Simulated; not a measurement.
**H_i (bond centre, by F) in KF (Fm-3m), charge +1**

How does the lattice of KF (Fm-3m) respond to H_i (bond centre, by F) at charge +1, and which states lie at the filling edge? The model is a cell of 54 host atoms with 1 H put in.

Calculated with an electronic-structure code; plane-wave PAW DFT, PBEsol and HSE06; relaxation and single points of a defect supercell at fixed charge in a uniform background.

## (1) The starting structure

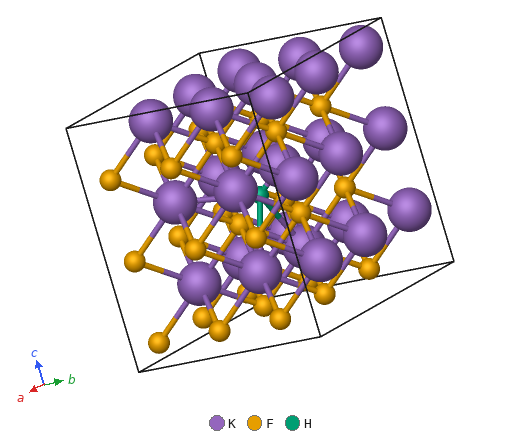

The starting structure, seen slightly off an axis (potassium purple, fluorine orange, hydrogen teal).

The cell holds 55 atoms: 27 K, 27 F and 1 H. Cell: a = 11.262 Å, b = 11.262 Å, c = 11.262 Å, α = 60.0°, β = 60.0°, γ = 60.0°. It derives from KF (space group Fm-3m). Nearest the centre at fractional (0.417, 0.583, 0.583): H55 at 0.00 Å, F28 at 1.33 Å, K35 at 1.33 Å, K29 at 2.97 Å, K33 at 2.97 Å, K47 at 2.97 Å, K51 at 2.97 Å, F16 at 2.97 Å. The cell carries charge +1.

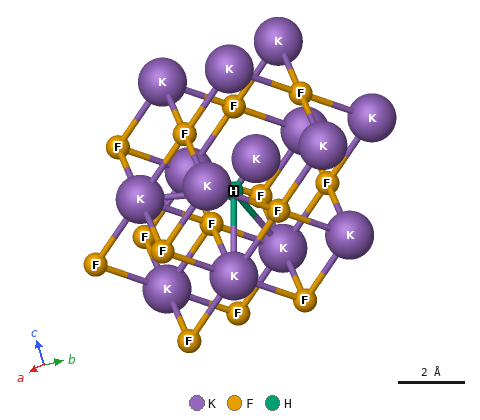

The atoms within 5 Å of the centre.

Coordinates:

```xyz
55
Lattice="0.0000 7.9632 7.9632 7.9632 0.0000 7.9632 7.9632 7.9632 0.0000" Properties=species:S:1:pos:R:3 pbc="T T T"
K     0.0000    0.0000    0.0000
F     2.6544    2.6544    2.6544
K     2.6544    2.6544    0.0000
F     5.3088    5.3088    2.6544
K     5.3088    5.3088    0.0000
F     7.9632    7.9632    2.6544
K     2.6544    0.0000    2.6544
F     5.3088    2.6544    5.3088
K     5.3088    2.6544    2.6544
F     7.9632    5.3088    5.3088
K     7.9632    5.3088    2.6544
F    10.6177    7.9632    5.3088
K     5.3088    0.0000    5.3088
F     7.9632    2.6544    7.9632
K     7.9632    2.6544    5.3088
F    10.6177    5.3088    7.9632
K    10.6177    5.3088    5.3088
F    13.2721    7.9632    7.9632
K     0.0000    2.6544    2.6544
F     2.6544    5.3088    5.3088
K     2.6544    5.3088    2.6544
F     5.3088    7.9632    5.3088
K     5.3088    7.9632    2.6544
F     7.9632   10.6177    5.3088
K     2.6544    2.6544    5.3088
F     5.3088    5.3088    7.9632
K     5.3088    5.3088    5.3088
F     7.9632    7.9632    7.9632
K     7.9632    7.9632    5.3088
F    10.6177   10.6177    7.9632
K     5.3088    2.6544    7.9632
F     7.9632    5.3088   10.6177
K     7.9632    5.3088    7.9632
F    10.6177    7.9632   10.6177
K    10.6177    7.9632    7.9632
F    13.2721   10.6177   10.6177
K     0.0000    5.3088    5.3088
F     2.6544    7.9632    7.9632
K     2.6544    7.9632    5.3088
F     5.3088   10.6177    7.9632
K     5.3088   10.6177    5.3088
F     7.9632   13.2721    7.9632
K     2.6544    5.3088    7.9632
F     5.3088    7.9632   10.6177
K     5.3088    7.9632    7.9632
F     7.9632   10.6177   10.6177
K     7.9632   10.6177    7.9632
F    10.6177   13.2721   10.6177
K     5.3088    5.3088   10.6177
F     7.9632    7.9632   13.2721
K     7.9632    7.9632   10.6177
F    10.6177   10.6177   13.2721
K    10.6177   10.6177   10.6177
F    13.2721   13.2721   13.2721
H     9.2904    7.9632    7.9632
```

Screening for the image-charge correction: ε∞ = 2.02, ε0 = 6.21, from a response run on this crystal (DFPT, PBEsol) at that run's own cell.

The cell's shortest repeat is 11.3 Å.

## (2) Geometry, PBEsol

Each atom starts 0.05 Å or so off its site in a random direction: a symmetric start keeps its symmetry, and would miss off-centre moves and Jahn–Teller distortions. Forces are taken at one point at (¼, ¼, ¼). The cell holds 1 electron fewer than the neutral one, with a uniform background that keeps it neutral on the whole.

The input, qp1.relax/input.yaml:

```yaml
crystal:
  lattice:
    - [0.0, 2.6544134, 2.6544134]
    - [2.6544134, 0.0, 2.6544134]
    - [2.6544134, 2.6544134, 0.0]
  atoms:
    - { symbol: K, position: [0.0, 0.0, 0.0] }
    - { symbol: F, position: [0.5, 0.5, 0.5] }
  supercell: [3, 3, 3]
  defects:
    - { interstitial: { symbol: H, position: [0.416667, 0.583333, 0.583333] } }
total_charge: 1
basis:
  ecutwfc: 420
  xc_grid: 2
hamiltonian:
  xc: pbesol
  pseudopotentials: { kind: paw, paw: { folder: soft_1 }, xc_functional: pbe }
kpoints:
  mp_grid: { grid: [1, 1, 1], shift: [0.25, 0.25, 0.25] }
scf:
  occupations: { method: fixed }
  max_iter: 100
output:
  forces: true
  charged_corrections:
    epsilon: 2.02
    static_epsilon: 6.21
    defect_position: [0.416667, 0.583333, 0.583333]
relax:
  f_tol: 0.02
  max_steps: 60
  random_displacement: { amplitude: 0.05, seed: 2666 }
checkpoint:
  write: "../qp1.relax.run"
  compress: false
  write_wavefunctions: true
  write_every: 100000
```

Launch:

```console
$ dft run input.yaml --threads 4 --pin off --max-ram 14131MiB --backend cpu --events-out ev --progress --plain --runs-dir out
```

Numbers of over 12 decimals in the logs are rounded to 6 here.

Output:

```text
[... repeated set-up lines and file paths are left out, and long positions are rounded to six places ...]
Engine: dft, aarch64-unknown-linux-gnu
Pseudopotentials: kind: paw
Pseudopotential: K, paw, valence charge 9, recommended cutoff 420 eV (normal), soft_1/K.paw
Pseudopotential: F, paw, valence charge 7, recommended cutoff 420 eV (normal), soft_1/F.paw
Pseudopotential: H, paw, valence charge 1, recommended cutoff 420 eV (normal), soft_1/H.paw
Functional definition: PBEsol
  exchange = pbesol_x
  correlation = pbesol_c
Crystal: 55 atoms, lattice volume = 1009.949 Å³
Basis set: ecut = 420 eV, 19795 PW (Γ), exchange–correlation on 160×160×160 points (8 copies of the dense FFT grid, shifted against one another)
Bands: 271, of which v1, the nominal top of the filled ones, is band 216 counted from 1 (215 counted from 0)
Symmetry: 1 space group operations
k-points: 1
Non-local potential: K, projectors of the file, l = 0: 3, l = 1: 2, l = 2: 2
Non-local potential: F, projectors of the file, l = 0: 2, l = 1: 2, l = 2: 1
Non-local potential: H, projectors of the file, l = 0: 2, l = 1: 1
PAW form: soft (Blöchl's): semilocal exchange-correlation on the pseudo side does not see the compensation charge
PAW frozen core: K, regenerated for the run's functional, and the local potential with it (the file was generated under x = pbe(κ = 0.804, μ = 0.219515), c = pbe(β = 0.066725))
PAW frozen core: F, regenerated for the run's functional, and the local potential with it (the file was generated under x = pbe(κ = 0.804, μ = 0.219515), c = pbe(β = 0.066725))
PAW one-centre angular grid: K, 110 points (default); XC on 64 Gauss nodes
PAW one-centre angular grid: F, 110 points (default); XC on 64 Gauss nodes
PAW one-centre angular grid: H, 110 points (default); XC on 64 Gauss nodes
Initial density: superposition of atomic densities (chi_scale 0.1, normalization cell, long waves kept (reshape's long-wave potential 0.05 eV rms))
Initial wavefunctions: pseudopotential atomic-orbital guess
Functional: x = pbesol(κ = 0.804, μ = 0.123457), c = pbesol(β = 0.046)
SCF iter   1: F=—  HF=-62720.244884 eV  |F-HF|=—  |Δ(HF+E_count)|=         —  Δρ=2.06e-1  dr2=3.74e2  ethr=3.10e-3  ⟨swp⟩=6.0  Hψ=1156  notcnv=0  defer=53
preconditioner: auto → Resta (q_TF=auto, 2.368 Å⁻¹)  ε∞=3.2  [insulator: Δε(μ)=2.474 eV  Ē_g=15.315 eV  n_scr=258 (ndim 8)  ℏωp=22.7 eV  f_vac=0.000  ε∞_Penn≈3.2]
SCF iter   2: F=—  HF=-62646.295941 eV  |F-HF|=—  |Δ(HF+E_count)|=    7.39e1  Δρ=1.03e-1  dr2=5.92e1  ethr=3.10e-3  ⟨swp⟩=5.0  Hψ=793  notcnv=0  defer=53
SCF iter   3: F=—  HF=-62632.075364 eV  |F-HF|=—  |Δ(HF+E_count)|=    1.42e1  Δρ=2.44e-2  dr2=6.12e0  ethr=3.10e-3  ⟨swp⟩=3.0  Hψ=483  notcnv=0  defer=52
SCF iter   4: F=—  HF=-62631.256889 eV  |F-HF|=—  |Δ(HF+E_count)|=   8.18e-1  Δρ=8.29e-3  dr2=6.83e-1  ethr=1.42e-3  ⟨swp⟩=3.0  Hψ=512  notcnv=0  defer=53
SCF iter   5: F=—  HF=-62631.291338 eV  |F-HF|=—  |Δ(HF+E_count)|=   3.44e-2  Δρ=2.22e-3  dr2=4.24e-2  ethr=1.58e-4  ⟨swp⟩=3.0  Hψ=373  notcnv=0  defer=53
SCF iter   6: F=—  HF=-62631.301763 eV  |F-HF|=—  |Δ(HF+E_count)|=   1.04e-2  Δρ=1.30e-3  dr2=1.24e-2  ethr=9.82e-6  ⟨swp⟩=3.0  Hψ=414  notcnv=0  defer=53
SCF iter   7: F=—  HF=-62631.300663 eV  |F-HF|=—  |Δ(HF+E_count)|=   1.10e-3  Δρ=4.16e-4  dr2=1.96e-3  ethr=2.86e-6  ⟨swp⟩=3.0  Hψ=561  notcnv=0  defer=53
SCF iter   8: F=—  HF=-62631.302694 eV  |F-HF|=—  |Δ(HF+E_count)|=   2.03e-3  Δρ=7.08e-5  dr2=7.55e-5  ethr=4.54e-7  ⟨swp⟩=2.0  Hψ=412  notcnv=0  defer=53
SCF iter   9: F=-62631.302724 eV  HF=-62631.302726 eV  |F-HF|=2.10e-6  |Δ(HF+E_count)|=   3.22e-5  Δρ=2.60e-5  dr2=6.51e-6  ethr=2.31e-9  ⟨swp⟩=4.0  Hψ=867  notcnv=0
SCF 1 converged in 9 iterations: F = -62631.302724 eV  dr2 = 6.51e-6
  greatest PAW one-centre occupation: 0.987 electrons in one spin orbital (limit 2), on the K atom at site 32 (counted from 0), in its partial waves of l = 0
relax step   1: F+E_penalty+E_count = -62631.30272380 eV  Δ(F+E_penalty+E_count) = +0.000e0 eV  max|allowed force component| = 9.350e0 eV/Å  Δτ_max = 0.0000 Å  (9 SCF iters, dr2 threshold 1.00e-5 eV, accepted)
[... the SCF cycles and remarks between the steps are left out from here to the last step ...]
relax step   2: F+E_penalty+E_count = -62633.36656840 eV  Δ(F+E_penalty+E_count) = -2.064e0 eV  max|allowed force component| = 7.090e0 eV/Å  Δτ_max = 0.1944 Å  (6 SCF iters, dr2 threshold 1.00e-4 eV, accepted)
relax step   3: F+E_penalty+E_count = -62634.30899875 eV  Δ(F+E_penalty+E_count) = -9.424e-1 eV  max|allowed force component| = 3.988e0 eV/Å  Δτ_max = 0.1473 Å  (6 SCF iters, dr2 threshold 1.00e-4 eV, accepted)
relax step   4: F+E_penalty+E_count = -62634.61124161 eV  Δ(F+E_penalty+E_count) = -3.022e-1 eV  max|allowed force component| = 4.820e0 eV/Å  Δτ_max = 0.1850 Å  (6 SCF iters, dr2 threshold 1.00e-4 eV, accepted)
relax step   5: F+E_penalty+E_count = -62634.82766859 eV  Δ(F+E_penalty+E_count) = -2.164e-1 eV  max|allowed force component| = 6.917e-1 eV/Å  Δτ_max = 0.1947 Å  (5 SCF iters, dr2 threshold 1.00e-4 eV, accepted)
relax step   6: F+E_penalty+E_count = -62634.84772373 eV  Δ(F+E_penalty+E_count) = -2.006e-2 eV  max|allowed force component| = 1.768e-1 eV/Å  Δτ_max = 0.1064 Å  (5 SCF iters, dr2 threshold 2.99e-5 eV, accepted)
relax step   7: F+E_penalty+E_count = -62634.88522673 eV  Δ(F+E_penalty+E_count) = -3.750e-2 eV  max|allowed force component| = 5.080e-1 eV/Å  Δτ_max = 0.2000 Å  (7 SCF iters, dr2 threshold 1.95e-6 eV, accepted)
relax step   8: F+E_penalty+E_count = -62634.93093133 eV  Δ(F+E_penalty+E_count) = -4.570e-2 eV  max|allowed force component| = 1.324e0 eV/Å  Δτ_max = 0.1956 Å  (6 SCF iters, dr2 threshold 1.69e-5 eV, accepted)
relax step   9: F+E_penalty+E_count = -62635.07470194 eV  Δ(F+E_penalty+E_count) = -1.438e-1 eV  max|allowed force component| = 1.242e0 eV/Å  Δτ_max = 0.1947 Å  (6 SCF iters, dr2 threshold 1.00e-4 eV, accepted)
relax step  10: F+E_penalty+E_count = -62635.37215991 eV  Δ(F+E_penalty+E_count) = -2.975e-1 eV  max|allowed force component| = 7.997e-1 eV/Å  Δτ_max = 0.1980 Å  (6 SCF iters, dr2 threshold 1.00e-4 eV, accepted)
relax step  11: F+E_penalty+E_count = -62635.71773707 eV  Δ(F+E_penalty+E_count) = -3.456e-1 eV  max|allowed force component| = 9.555e-1 eV/Å  Δτ_max = 0.1948 Å  (6 SCF iters, dr2 threshold 1.00e-4 eV, accepted)
relax step  12: F+E_penalty+E_count = -62635.90167618 eV  Δ(F+E_penalty+E_count) = -1.839e-1 eV  max|allowed force component| = 6.576e-1 eV/Å  Δτ_max = 0.2000 Å  (7 SCF iters, dr2 threshold 1.00e-4 eV, accepted)
relax step  13: F+E_penalty+E_count = -62635.90590466 eV  Δ(F+E_penalty+E_count) = -4.228e-3 eV  max|allowed force component| = 3.225e-1 eV/Å  Δτ_max = 0.0844 Å  (6 SCF iters, dr2 threshold 1.00e-4 eV, accepted)
relax step  14: F+E_penalty+E_count = -62635.93464935 eV  Δ(F+E_penalty+E_count) = -2.874e-2 eV  max|allowed force component| = 1.515e-2 eV/Å  Δτ_max = 0.0582 Å  (6 SCF iters, dr2 threshold 2.50e-5 eV, accepted)
iter 1 solved again at ethr=2.10e-9 eV; its pass at ethr=3.10e-3 eV (dr2=9.08e-6 eV) is discarded
SCF iter   1: F=—  HF=-62635.934630 eV  |F-HF|=—  |Δ(HF+E_count)|=         —  Δρ=3.86e-5  dr2=9.08e-6  ethr=2.10e-9  ⟨swp⟩=1.0  Hψ=654  notcnv=0  defer=51
SCF iter   2: F=—  HF=-62635.934654 eV  |F-HF|=—  |Δ(HF+E_count)|=   2.37e-5  Δρ=1.01e-5  dr2=9.74e-7  ethr=2.10e-9  ⟨swp⟩=3.0  Hψ=413  notcnv=0  defer=51
SCF iter   3: F=—  HF=-62635.934654 eV  |F-HF|=—  |Δ(HF+E_count)|=   1.77e-7  Δρ=4.33e-6  dr2=3.37e-7  ethr=2.25e-10  ⟨swp⟩=2.0  Hψ=403  notcnv=0  defer=51
SCF iter   4: F=-62635.934654 eV  HF=-62635.934654 eV  |F-HF|=3.22e-8  |Δ(HF+E_count)|=   3.90e-7  Δρ=3.13e-6  dr2=6.24e-8  ethr=2.31e-11  ⟨swp⟩=3.0  Hψ=975  notcnv=0
SCF 15 converged in 4 iterations: F = -62635.934654 eV  dr2 = 6.24e-8
relax step  15: F+E_penalty+E_count = -62635.93465435 eV  Δ(F+E_penalty+E_count) = -4.999e-6 eV  max|allowed force component| = 1.584e-2 eV/Å  Δτ_max = 0.0000 Å  (4 SCF iters, accepted)
NSCF: frozen V_eff on 1 k-points
the band table was solved once a step of the walk had ended and its energy, with any forces and stress, was formed, with the checks that follow a solve (1172 applications of the Hamiltonian). They found nothing against the state; [...]
SCF converged after 4 iterations
Free energy (F): -62635.934654 eV
Harris-Foulkes:  -62635.934654 eV  (|F-HF|=3.22e-8)
Internal energy: -62635.934654 eV  (E = F + TS)
E sigma→0 (E₀):  -62635.934654 eV
Fermi energy:    1.572475 eV
--- Per-component energies (eV) ---
  E_band       = -3335.594015
  E_kinetic    = 12242.999198
  E_local      = -30050.753829  (includes V_loc(G=0)·N_el)
  E_nonlocal   = 2724.220156
  E_hartree    = 10813.143365
  E_xc         = -5693.276061
  E_vxc        = -7120.445065  (∫ρ·V_xc dr)
  E_paw        = -25916.119417  (= ΣΔE_a)
  E_vpaw       = -2757.937316  (= ΣTr[D̂ρ^β])
  E_aug_tail   = 0.017949  (compensation charges beyond the density's cutoff)
  E_ewald      = -26760.224872
  E_core_change = 4.058855  (= ΣΔE_core)
  E_smearing   = -0.000000  (= −TS)
  E_closure    = 0.000000  (closes the sum)
  E_deformation_potential = 13.085268  (in the stress; not in F)
  Σ components = -62635.934654   (vs F -62635.934654, Δ=0.00e0)
--- Forces (eV/Å), atoms counted from 1 ---
  atom   1  K      0.00235010     0.00075868    -0.00148471
  atom   2  F     -0.00054028     0.00151841     0.00057861
  [... 9 atoms left out ...]
  atom  12  F     -0.01584245    -0.00084137     0.01505332
  [... 15 atoms left out ...]
  atom  28  F      0.01421332    -0.00135651    -0.01540367
  atom  29  K      0.00264567     0.00016220     0.00227027
  atom  30  F      0.00145730     0.00161373     0.00142444
  [... 2 atoms left out ...]
  atom  33  K      0.00101442    -0.00184027     0.00040928
  atom  34  F     -0.00024086     0.00005333    -0.00114793
  atom  35  K     -0.00156694    -0.00080949     0.00042456
  [... 11 atoms left out ...]
  atom  47  K      0.00004520     0.00247617    -0.00068642
  [... 3 atoms left out ...]
  atom  51  K     -0.00031912    -0.00009078     0.00023338
  [... 3 atoms left out ...]
  atom  55  H      0.00733981     0.00214263    -0.00446398
  max |Σ_I F_I| component: 7.38e-5 eV/Å
--- Charged-cell corrections in eV (Makov–Payne, q = +1.000 e, ε = 6.210) ---
  F (periodic)     = -62635.934654  (uncorrected; the corrections below are reported, never added to it)
  E_corr1          = +0.333762  (monopole, q²α_M/2εL)
  F Makov-Payne    = -62635.600893  (F + E_corr1; no measured alignment; for a localised charge, not one spread in a band: unchecked)
  no potential alignment in this run, which stands beside a crystal: run the host's input off dft write-host-input, and read the two finished runs by dft place-levels (neither reads a slab, a wire or a sheet, whose cell leaves a vacuum)
--- Band table (eV) ---
  k-point 0: bands = ["-24.4784", "-24.4607", "-24.4483", "-24.4427", [... 263 left out ...] "12.0973", "12.1190", "12.1931", "12.3052"]
--- Relaxed structure (15 steps of the walk, 15 accepted, 0 SCFs on fresh bases) ---
  F+E_penalty+E_count = -62635.93465435 eV   max|allowed force component| = 1.584e-2 eV/Å
  atoms:
    - { symbol: K, position: [-0.004855, 0.002685, 0.003858] }
    - { symbol: F, position: [0.168726, 0.175441, 0.157883] }
    [... 9 atoms left out ...]
    - { symbol: F, position: [0.233675, 0.502609, 0.765375] }
    [... 15 atoms left out ...]
    - { symbol: F, position: [0.438492, 0.502597, 0.560587] }
    - { symbol: K, position: [0.334818, 0.292940, 0.664280] }
    - { symbol: F, position: [0.498955, 0.510946, 0.828380] }
    [... 2 atoms left out ...]
    - { symbol: K, position: [0.326371, 0.671813, 0.334391] }
    - { symbol: F, position: [0.510141, 0.843021, 0.488922] }
    - { symbol: K, position: [0.334802, 0.712186, 0.664332] }
    [... 11 atoms left out ...]
    - { symbol: K, position: [0.664674, 0.333562, 0.672661] }
    [... 3 atoms left out ...]
    - { symbol: K, position: [0.671631, 0.674590, 0.327429] }
    [... 3 atoms left out ...]
    - { symbol: H, position: [0.336145, 0.502600, 0.662858] }
```

Wall time 2.3 min (4 threads of Arm Neoverse V2, shared host); peak memory 1.8 GiB; 9 min of CPU time.

The steps of the relaxation:

```csv
step,energy less that of the first step (eV),largest force component (eV/Å)
1,0.0000,9.3504
2,-2.0638,7.0904
3,-3.0063,3.9884
4,-3.3085,4.8204
5,-3.5249,0.6917
6,-3.5450,0.1768
7,-3.5825,0.5080
8,-3.6282,1.3241
9,-3.7720,1.2421
10,-4.0694,0.7997
11,-4.4150,0.9555
12,-4.5990,0.6576
13,-4.6032,0.3225
14,-4.6319,0.0151
15,-4.6319,0.0158
```

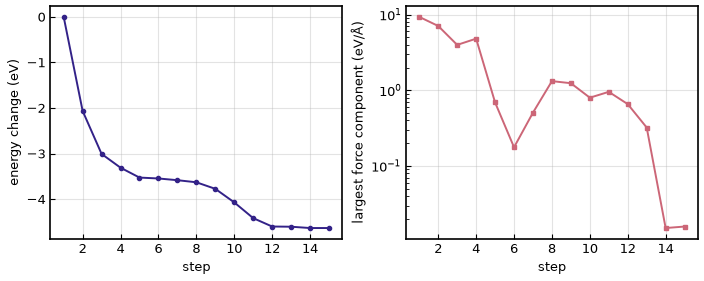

Energy and largest force along the relaxation.

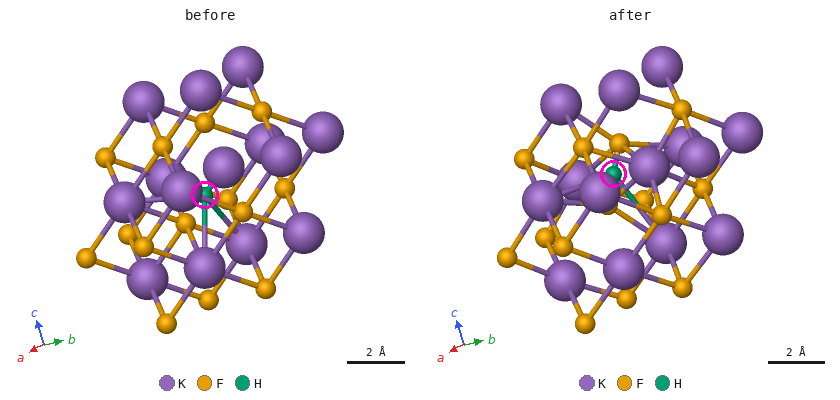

Before and after: the atoms that start within 5 Å of the centre. H55, which moves most, is ringed if it is among them.

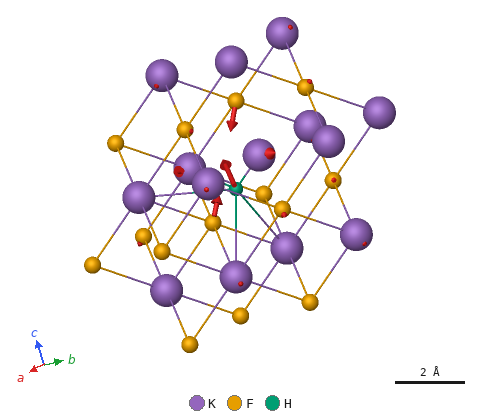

Displacements in the relaxation from the typed sites near the centre, scaled, the mean shift taken out; the longest in the cell stands for 1.29 Å.

The atoms that moved most (Å, from the sites as typed, ahead of the random displacement, the mean shift of all atoms taken out):

```csv
atom,dx,dy,dz,length
H55,-0.012,0.000,-1.293,1.293
F12,-0.523,0.000,0.545,0.755
F28,0.501,0.000,-0.478,0.692
K35,0.342,0.001,0.365,0.500
K29,-0.343,0.000,-0.319,0.468
F34,-0.013,0.000,0.149,0.150
F22,-0.126,0.000,0.037,0.132
F18,0.126,0.000,0.009,0.126
```

The largest force component ends at 0.0158 eV/Å, within the tolerance of 0.02 eV/Å. The energy fell by 4.63 eV, counted from the randomly displaced start.

Neighbours of H55 at the end:

```csv
atom,distance (Å)
F28,1.152
F12,1.154
K29,2.361
K35,2.361
K33,3.237
K47,3.237
K17,3.250
K25,3.251
F10,3.254
F24,3.255
F16,3.256
F30,3.257
```

Among the atoms that came to bonding distance: F12–H55 1.15 Å (from 2.97).

(Part 1 of 2 ends here.)

[Logs are printed without paths, hosts, clocks, repeated set-up lines and the standing remarks that a program may print on its own settings, such as how far it seeks lower states.]

[Hosts, paths, dates, database ids (printed as entryN), source tags and the programs' standing remarks are cut or masked in the printed files.]

[A defect's name tells the site on which it was built; relaxed atoms can leave that site.]

[For some hosts the program warned that the k-mesh of the response run may be too coarse for force constants and the static dielectric constant; such warnings are not shown here.]
